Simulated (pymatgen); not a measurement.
# Powder pattern of MgO₂

MgO₂ is cubic, space group Pa3̄ (No. 205). This is a computed pattern, not a measured one: kinematic X-ray intensities for X-rays of 0.7293 Å from 2° to 45°, with the atoms at rest and neutral spherical atoms. Lines under 1 % of the strongest are left out. Each line is drawn as a peak 0.14° wide.

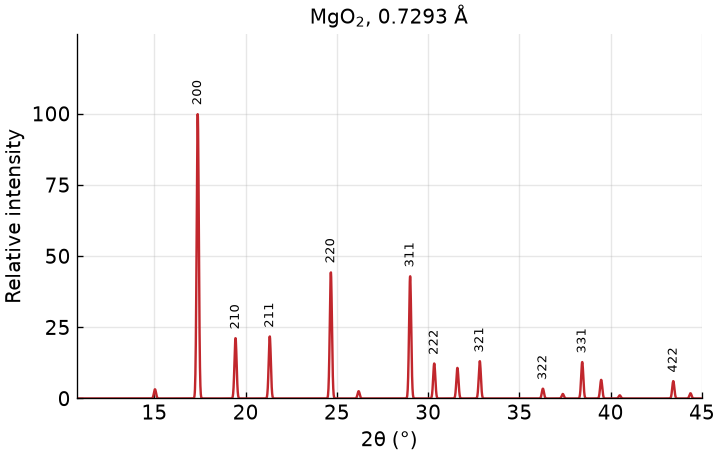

## Read from the plot

1. Which spacing of lattice planes gives the strongest line?
2. The line at 29.01° is (311). How long is the edge of the cubic cell?
3. Where would the line at 29.01° stand with Co Kα radiation (1.79026 Å)?

## Answers

1. d = λ / (2 sin θ) = 0.7293 / (2 × sin 8.685°) = 2.415 Å; the planes are (200).
2. a = d√11 = 1.456 × 3.317 = 4.83 Å.
3. The spacing stays at 1.456 Å, so sin θ = 1.79026 / (2 × 1.456) = 0.6148 and 2θ = 75.9°.

Measured cost: 3.7 s on 1 thread of AMD EPYC 7R43 (Zen 3), shared host (pymatgen, X-ray powder pattern, MgO2).
